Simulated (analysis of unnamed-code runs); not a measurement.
# V_Br in LiBr: formation energy and charge states

A Br vacancy (V_Br) in LiBr (Fm3̄m), in a supercell of 54 atoms. The energies are PBEsol results of an electronic-structure code. Formation energies are given with chemical potentials of the pure elements. For Br this is the Br-rich limit, where the defect costs the most; under Li-rich conditions every energy is 3.12 eV lower. The solid line is the lowest formation energy, dotted lines continue each charge state, and the slope is the charge.

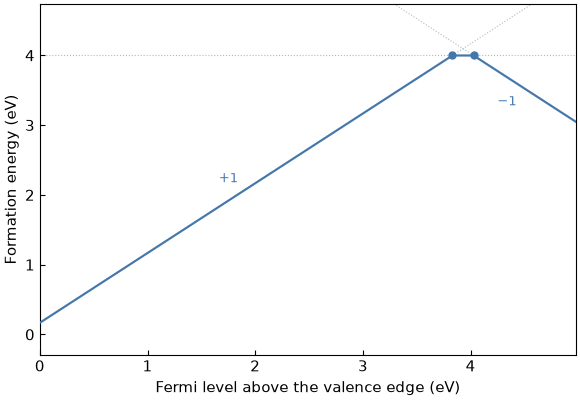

## Read from the plot

1. Which charge state is the lowest with the Fermi level 3.0 eV above the valence edge, and what does the defect cost there?
2. Where is the level ε(+1/0)?
3. Does it act as a donor or an acceptor when the Fermi level is in the middle of the gap?

## Answers

1. +1, at 3.17 eV.
2. 3.83 eV above the valence edge, which is 1.15 eV below the conduction edge.
3. As a donor: it is positively charged.

Charge states from +1 to −1 were run. Charged states carry corrections for the periodic images and the potential's zero, of up to 0.40 eV. The gap of 4.98 eV is that of PBEsol, which is as a rule too small; with a hybrid functional levels can move by an eV or more too.

Unless a measurement is named, the values are calculated.

Measured cost of this study's runs, whether or not they are used above (cutoff 420 eV), all on 4 threads of Arm Neoverse V1, shared host:

| run | level | formula | atoms | charge | k-mesh | wall time |
| --- | --- | --- | --- | --- | --- | --- |
| SCF | PBEsol | LiBr | 2 | 0 | 12×12×12 | 1.1 s |
| relaxation of atoms | PBEsol | Li27Br26 | 53 | -1 | 1×1×1 | 39 s |
| relaxation of atoms | PBEsol, spin-polarised | Li27Br26 | 53 | 0 | 1×1×1 | 54 s |
| SCF | PBEsol | Li27Br26 | 53 | -1 | 2×2×2 | 54 s |
| relaxation of atoms | PBEsol | Li27Br26 | 53 | +1 | 1×1×1 | 37 s |
| SCF | PBEsol, spin-polarised | Li27Br26 | 53 | 0 | 2×2×2 | 2.1 min |
| SCF | PBEsol | Li27Br26 | 53 | +1 | 2×2×2 | 53 s |
